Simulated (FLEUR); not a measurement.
## A series of single points on Sb

System: Sb (Im-3m, 1 atom in the cell).
Method: Kohn-Sham DFT of a periodic cell, LDA, all-electron, no spin polarisation (FLEUR MaX-R8.1 (later development tree)).

The 5 runs differ only in the geometry, by an even scaling of the cell at fixed fractional positions. The structure derives from a Materials Project entry.

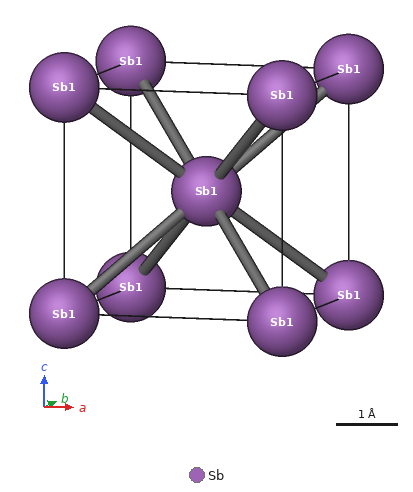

Figure 1. The structure of run 3 (ball-and-stick view of the cell 2 times as large as that of the calculation, set on its symmetry axes, seen slightly off an axis; atoms are numbered from 1 in the order of the input). An atom can appear more than once, as a periodic image.

## Input of run 3
```
<?xml version="1.0" encoding="UTF-8" standalone="no"?>
<fleurInput fleurInputVersion="0.39">
   <comment>
      Sb                                                                                                  
   </comment>
   <calculationSetup>
      <cutoffs Kmax="4.1" Gmax="12.7" GmaxXC="12.7" numbands="0"/>
      <scfLoop itmax="60" minDistance="0.00001" maxIterBroyd="15" imix="Anderson" alpha="0.05" precondParam="0.0" spinf="2.0" sdNocoIR="T"/>
      <coreElectrons ctail="T" frcor="F" kcrel="0" coretail_lmax="0"/>
      <xcFunctional name="vwn" relativisticCorrections="F"/>
      <magnetism jspins="1"/>
      <soc l_soc="F" theta="0.0" phi="0.0" spav="F"/>
      <expertModes spex="0" secvar="F"/>
      <geometryOptimization l_f="F" forcealpha="1.0" forcemix="BFGS" epsdisp="0.00001" epsforce="0.00001"/>
      <ldaU l_linMix="F" mixParam="0.05" spinf="1.0"/>
   </calculationSetup>
   <cell>
      <bzIntegration valenceElectrons="21.0" mode="hist" fermiSmearingEnergy="0.00183747">
         <kPointListSelection listName="default-1"/>
         <!-- k-points included here -->
         <xi:include xmlns:xi="http://www.w3.org/2001/XInclude" href="kpts.xml"> </xi:include>
      </bzIntegration>
      <!-- symmetry operations included here -->
      <xi:include xmlns:xi="http://www.w3.org/2001/XInclude" href="sym.xml"> </xi:include>
      <bulkLattice scale="1.0">
         <bravaisMatrix>
            <row-1>   -3.5363217608732280     3.5363217608732280     3.5363217608732280</row-1>
            <row-2>    3.5363217608732280    -3.5363217608732280     3.5363217608732280</row-2>
            <row-3>    3.5363217608732280     3.5363217608732280    -3.5363217608732280</row-3>
         </bravaisMatrix>
      </bulkLattice>
   </cell>
   <atomSpecies>
      <species name="Antimony (Sb)" element="Sb" atomicNumber="51">
         <mtSphere radius="2.66" gridPoints="879" logIncrement="0.015"/>
         <atomicCutoffs lmax="10" lnonsphr="10"/>
         <electronConfig flipSpins="F">
            <coreConfig>(1s1/2) (2s1/2) (2p1/2) (2p3/2) (3s1/2) (3p1/2) (3p3/2) (4s1/2) (3d3/2) (3d5/2)</coreConfig>
            <valenceConfig>(4p1/2) (4p3/2) (5s1/2) (4d3/2) (4d5/2) (5p1/2) (5p3/2)</valenceConfig>
            <stateOccupation state="(5p1/2)" spinUp="0.500000" spinDown="0.500000"/>
            <stateOccupation state="(5p3/2)" spinUp="1.000000" spinDown="1.000000"/>
         </electronConfig>
         <energyParameters s="5" p="5" d="5" f="4"/>
         <lo type="SCLO" l="1" n="4" eDeriv="0"/>
         <lo type="SCLO" l="1" n="4" eDeriv="1"/>
         <lo type="SCLO" l="2" n="4" eDeriv="0"/>
         <lo type="SCLO" l="2" n="4" eDeriv="1"/>
         <lo type="SCLO" l="0" n="5" eDeriv="2"/>
         <lo type="SCLO" l="3" n="4" eDeriv="2"/>
      </species>
   </atomSpecies>
   <atomGroups>
      <atomGroup species="Antimony (Sb)">
         <relPos label="                   1">.0000000000 .0000000000 .0000000000</relPos>
         <force calculate="T" relaxXYZ="TTT"/>
      </atomGroup>
   </atomGroups>
   <output dos="F" band="F" slice="F">
      <checks vchk="F" cdinf="F"/>
      <bandDOS minEnergy="-.5*Htr" maxEnergy="0.5*Htr" sigma="0.015" storeEVData="T"/>
      <vacuumDOS vacdos="F" integ="F" star="F" nstars="0" locx1="0.0" locy1="0.0" locx2="0.0" locy2="0.0" nstm="0" tworkf="0.0"/>
      <unfoldingBand unfoldBand="F" supercellX="1" supercellY="1" supercellZ="1"/>
      <plotting iplot="0" polar="F">
         <plot TwoD="T" vec1="  1.0  0.0  0.0" vec2="  0.0  1.0  0.0" vec3="  0.0  0.0  1.0" zero="  0.0  0.0  0.0" file="plot"/>
      </plotting>
      <chargeDensitySlicing numkpt="0" minEigenval="0.0" maxEigenval="0.0" nnne="0" pallst="F"/>
      <specialOutput eonly="F"/>
      <moessbauerParams electricFieldGradient="T" isomerShift="T" coreHyperfine="T" valenceHyperfine="T"/>
      <magneticCircularDichroism mcd="F" energyLo="-10.0" energyUp="0.0"/>
   </output>
  <!-- We include the file relax.xml here to enable relaxations (see documentation) -->
  <xi:include xmlns:xi="http://www.w3.org/2001/XInclude" href="relax.xml"> <xi:fallback/> </xi:include>
</fleurInput>
```

Run 4 has the same physical settings and fractional positions; its lattice vectors (Å) are:
```
  -1.895967    1.895967    1.895967
   1.895967   -1.895967    1.895967
   1.895967    1.895967   -1.895967
```

## Results, with one run withheld

```tsv
run	volume per atom (Å³)	free energy per atom, from the lowest run given (meV)
1	24.640	8.93
2	25.165	0.86
3	26.213	0.00
4	27.262	?
5	27.786	29.65
```

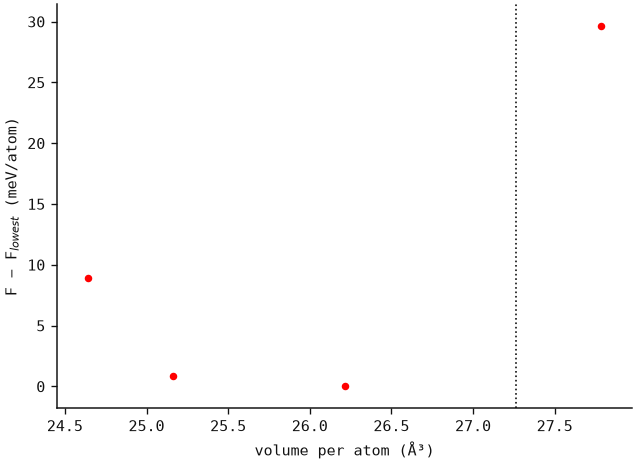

Figure 2. Free energy per atom of the runs given; the dotted line marks run 4.

What should run 4 give?

A quadratic polynomial in V^(−2/3) (the Birch–Murnaghan form), fitted to the 4 runs given, misses them by at most 0.02 meV per atom. With x = V^(−2/3) − 0.11422 Å⁻², it reads F = −1.6764 − 995.14 x + 9.6144e+05 x² (meV per atom). At run 4 it gives 16.17 meV per atom, and the run itself gives 16.20. The fit has its minimum at 25.730 Å³ per atom, where V d²F/dV² gives 70.1 GPa: the bulk modulus at this level, since symmetry fixes the shape and the positions.

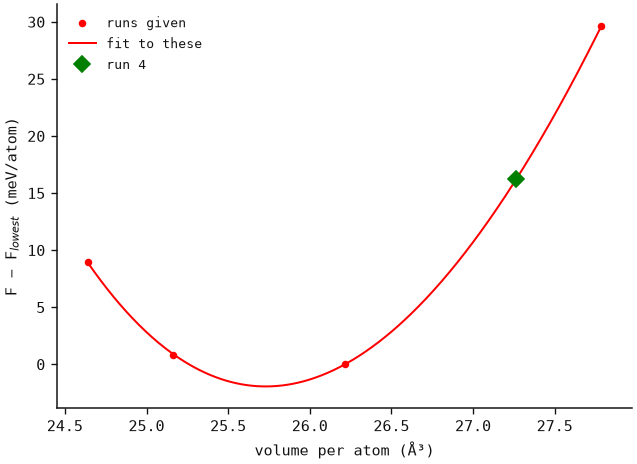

Figure 3. The fit and the withheld run.

## Output (run 4)
```
Welcome to FLEUR        (www.flapw.de)
      MaX-Release 8.1          (www.max-centre.eu)

 ========== k-point set info ==========
 Selected k-point list: default-1
 k-point list type: mesh
 10 x 10 x 10
 Number of k points: 47

 ------------Calculation Setup---------------------------
 Number of MPI-tasks      :            1
 Number of PE/node        :            1
 Number of OMP-threads    :            1
 Most efficient MPI parallelization for:
           1          47
 Additional eigenvalue parallelization possible
 Number of basis functions:          278
 Approximate size of matrices (H+S) per k-point:         0.001 GB
 --------------------------------------------------------

 Iteration:     1   Distance:       4.44928387 me/bohr^3

 Iteration:     2   Distance:       4.16040335 me/bohr^3

 Iteration:     3   Distance:       1.28018601 me/bohr^3

 Iteration:     4   Distance:       0.10990848 me/bohr^3

 Iteration:     5   Distance:       0.09765475 me/bohr^3

 Iteration:     6   Distance:       0.00833689 me/bohr^3

 Iteration:     7   Distance:       0.00140272 me/bohr^3

 Iteration:     8   Distance:       0.00159142 me/bohr^3

 Iteration:     9   Distance:       0.00003644 me/bohr^3

 Iteration:    10   Distance:       0.00001917 me/bohr^3

 Iteration:    11   Distance:       0.00000106 me/bohr^3

 ********************************************************************
 Run finished successfully
 Stop message:
   all done
 ********************************************************************
```

Wall-clock times: LDA equation of state (4 runs), 20 to 28 s each; LDA band structure, 26 s. They ran on one thread of AMD EPYC 7R43 (Zen 3). Launch command of the longest: `inpgen -f crystal.txt -profile fastHighL; fleur_MPI`. Each time covers all that its run computed. The hosts were shared with other jobs.
